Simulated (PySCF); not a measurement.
# Ta: 7 runs along one coordinate

System: Ta (1 atom in the cell).
Method: Kohn-Sham DFT of a periodic cell in Gaussian orbitals, PBE, DZVP-MOLOPT-SR/GTH-PBE, no spin polarisation (PySCF 2.14.0).

The 7 runs differ only in the geometry, by an even scaling of the cell at fixed fractional positions. The structure derives from an entry of the Crystallography Open Database.

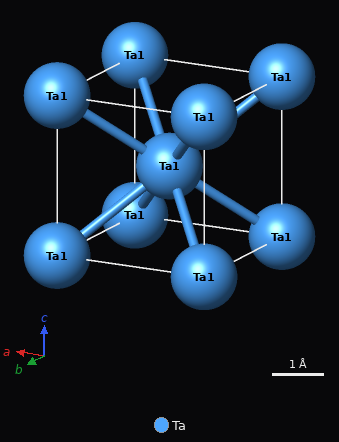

Figure 1. The structure of run 4 (ball-and-stick view of the cell 2 times as large as that of the calculation, set on its symmetry axes, seen at an oblique angle; atoms are numbered from 1 in the order of the input). An atom can appear more than once, as a periodic image.

### Input file of run 4
```python
import json
import numpy as np
from pyscf.pbc import gto, scf, dft, df
from pyscf.pbc.tools import pyscf_ase
from ase.io import read

atoms = read('POSCAR')
cell = pyscf_ase.cell_from_ase(atoms)
cell.basis = 'DZVP-MOLOPT-SR-GTH-q13'
cell.pseudo = 'GTH-PBE-q13'
cell.ke_cutoff = 88  # hartree
cell.exp_to_discard = 0.02
cell.precision = 1e-08
cell.max_memory = 5880  # MB
cell.verbose = 4
cell.build()

res = {}
kpts = cell.make_kpts([4, 4, 4])
mf = dft.KRKS(cell, kpts, xc='pbe')
mf = mf.multigrid_numint()
mf = mf.smearing(sigma=0.00183747, method='fermi')  # hartree
mf.conv_tol = 1e-07
mf.max_cycle = 60

atoms.calc = pyscf_ase.PySCF(method=mf)
print('ASE energy = %.8f eV' % atoms.get_potential_energy())
mf = atoms.calc.method_scan
res.update(converged=bool(mf.converged), e_tot=mf.e_tot, nelec=cell.nelectron, nao=cell.nao, mesh=list(map(int, cell.mesh)), a=cell.lattice_vectors().tolist(), coords=cell.atom_coords().tolist(),
           mo_energy=[np.real(x).tolist() for x in mf.mo_energy], mo_occ=[np.real(x).tolist() for x in mf.mo_occ])
res.update(e_free=mf.e_free, e_zero=mf.e_zero)
res.update(kpts=cell.get_scaled_kpts(kpts).tolist())
res['parts'] = {k: float(np.real(v)) for k, v in mf.scf_summary.items() if np.isscalar(v)}
json.dump(res, open('results.json', 'w'))
if not mf.converged:
    raise SystemExit('SCF not converged')

print('levels (eV)')
for i, kp in enumerate(res['kpts'][:40]):
    print('k %7.4f %7.4f %7.4f  ' % tuple(kp), ' '.join('%.3f' % (x * 27.211386) for x in res['mo_energy'][i][:12]))

# Mulliken populations
dm, s = np.asarray(mf.make_rdm1()), np.asarray(mf.get_ovlp())
sites = cell.aoslice_by_atom()[:, 2:]
tot = np.einsum('kij,kji->i', dm, s).real / len(kpts)
res['mulliken'] = [cell.atom_charge(i) - tot[a0:a1].sum() for i, (a0, a1) in enumerate(sites)]
print('Mulliken charges', np.round(res['mulliken'], 5))
res['done'] = True
json.dump(res, open('results.json', 'w'))
```

### File POSCAR of run 4
```
Ta
1.0
   -1.6512800000      1.6512800000      1.6512800000
    1.6512800000     -1.6512800000      1.6512800000
    1.6512800000      1.6512800000     -1.6512800000
Ta
1
Direct
    0.0000000000      0.0000000000      0.0000000000
```

Command:
```bash
OMP_NUM_THREADS=4 python -u run.py > log
```

Run 5 differs from it as follows:
```diff
-   -1.6512800000      1.6512800000      1.6512800000
-    1.6512800000     -1.6512800000      1.6512800000
-    1.6512800000      1.6512800000     -1.6512800000
+   -1.6622159478      1.6622159478      1.6622159478
+    1.6622159478     -1.6622159478      1.6622159478
+    1.6622159478      1.6622159478     -1.6622159478
```

### Results, with one run withheld

```csv
run,volume per atom (Å³),"free energy per atom, from the lowest run given (meV)"
1,16.930,61.56
2,17.290,29.27
3,17.650,9.14
4,18.010,0.00
5,18.371,?
6,18.731,10.46
7,19.091,28.22
```

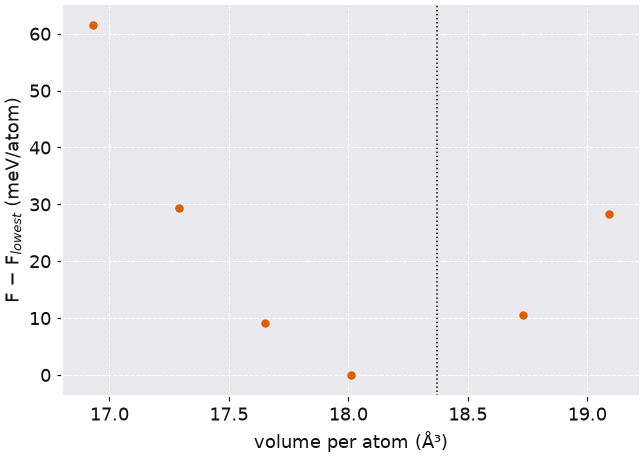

Figure 2. Free energy per atom of the runs given; the dotted line marks run 5.

Fit the runs given and predict run 5.

A cubic polynomial in V^(−2/3) (the Birch–Murnaghan form), fitted to the 6 runs given, misses them by at most 0.01 meV per atom. With x = V^(−2/3) − 0.14601 Å⁻², it reads F = 1.2507 + 3289.9 x + 1.2975e+06 x² + 8.2677e+05 x³ (meV per atom). At run 5 it gives 0.76 meV per atom, and the run itself gives 0.76. The fit has its minimum at 18.160 Å³ per atom, where V d²F/dV² gives 213 GPa: the bulk modulus at this level, since symmetry fixes the shape and the positions.

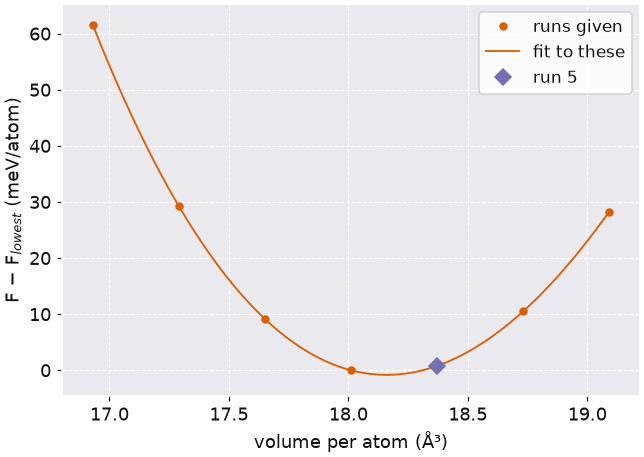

Figure 3. The fit and the withheld run.

### Output, shortened to warnings, some set-up lines, iterations and results (run 5)
```
[...]
cycle= 1 E= -58.2140794637315  delta_E= 0.559  |g|= 1.87  |ddm|= 34.3
cycle= 2 E= -58.2296802508712  delta_E= -0.0156  |g|= 1.02  |ddm|= 24.1
cycle= 3 E= -58.2369346688226  delta_E= -0.00725  |g|= 0.00983  |ddm|= 7.67
cycle= 4 E= -58.2369353138397  delta_E= -6.45e-07  |g|= 3.2e-05  |ddm|= 0.0631
cycle= 5 E= -58.236935313885  delta_E= -4.53e-11  |g|= 1.49e-06  |ddm|= 0.000292
    sigma = 0.00183747  Optimized mu = 0.665093966457  entropy = 0.255623823256
nelec by numeric integration = 12.99999999999997
    Total E(T) = -58.2369353138793  Free energy = -58.2374050149858  E0 = -58.2371701644325
Extra cycle  E= -58.2369353138793  delta_E= 5.68e-12  |g|= 8.88e-07  |ddm|= 2.61e-05
converged SCF energy = -58.2369353138793
ASE energy = -1584.70772745 eV
levels (eV)
k  0.0000  0.0000  0.0000   -48.939 -15.162 -15.162 -15.162 10.349 18.928 18.928 18.928 22.205 22.205 35.272 35.272
k -0.0000  0.0000  0.2500   -48.885 -15.731 -15.343 -15.165 12.606 17.660 18.081 21.435 21.586 22.362 35.130 35.277
k -0.0000  0.0000  0.5000   -48.832 -16.259 -15.518 -15.168 13.878 16.696 19.689 22.038 23.046 25.815 29.641 32.511
k -0.0000  0.0000  0.7500   -48.885 -15.731 -15.343 -15.165 12.606 17.660 18.081 21.435 21.586 22.362 35.130 35.277
k -0.0000  0.2500  0.0000   -48.885 -15.731 -15.343 -15.165 12.606 17.660 18.081 21.435 21.586 22.362 35.130 35.277
k -0.0000  0.2500  0.2500   -48.832 -16.061 -15.627 -15.278 15.103 16.763 17.599 21.747 22.941 26.314 29.697 33.188
k -0.0000  0.2500  0.5000   -48.832 -16.061 -15.627 -15.278 15.103 16.763 17.599 21.747 22.941 26.314 29.697 33.188
k -0.0000  0.2500  0.7500   -48.885 -15.731 -15.343 -15.165 12.606 17.660 18.081 21.435 21.586 22.362 35.130 35.277
k -0.0000  0.5000  0.0000   -48.832 -16.259 -15.518 -15.168 13.878 16.696 19.689 22.038 23.046 25.815 29.641 32.511
k -0.0000  0.5000  0.2500   -48.832 -16.061 -15.627 -15.278 15.103 16.763 17.599 21.747 22.941 26.314 29.697 33.188
k -0.0000  0.5000  0.5000   -48.832 -16.259 -15.518 -15.168 13.878 16.696 19.689 22.038 23.046 25.815 29.641 32.511
k -0.0000  0.5000  0.7500   -48.832 -16.061 -15.627 -15.278 15.103 16.763 17.599 21.747 22.941 26.314 29.697 33.188
k -0.0000  0.7500  0.0000   -48.885 -15.731 -15.343 -15.165 12.606 17.660 18.081 21.435 21.586 22.362 35.130 35.277
k -0.0000  0.7500  0.2500   -48.885 -15.731 -15.343 -15.165 12.606 17.660 18.081 21.435 21.586 22.362 35.130 35.277
k -0.0000  0.7500  0.5000   -48.832 -16.061 -15.627 -15.278 15.103 16.763 17.599 21.747 22.941 26.314 29.697 33.188
k -0.0000  0.7500  0.7500   -48.832 -16.061 -15.627 -15.278 15.103 16.763 17.599 21.747 22.941 26.314 29.697 33.188
k  0.2500 -0.0000  0.0000   -48.885 -15.731 -15.343 -15.165 12.606 17.660 18.081 21.435 21.586 22.362 35.130 35.277
k  0.2500 -0.0000  0.2500   -48.832 -16.061 -15.627 -15.278 15.103 16.763 17.599 21.747 22.941 26.314 29.697 33.188
k  0.2500  0.0000  0.5000   -48.832 -16.061 -15.627 -15.278 15.103 16.763 17.599 21.747 22.941 26.314 29.697 33.188
k  0.2500 -0.0000  0.7500   -48.885 -15.731 -15.343 -15.165 12.606 17.660 18.081 21.435 21.586 22.362 35.130 35.277
[...]
```

Notes: Points of doubt noted for this run: coarse mesh. Spin–orbit coupling is left out, which matters for Ta. The k-point mesh is coarse for a cell of this size, so the results may not be converged.

Run times: 7 timed runs behind this took 51 to 61 s of wall time each (median 55 s), on 4 threads of Intel Xeon at 2.5 GHz (Skylake/Cascade Lake). The hosts were shared with other jobs, which can slow a run.
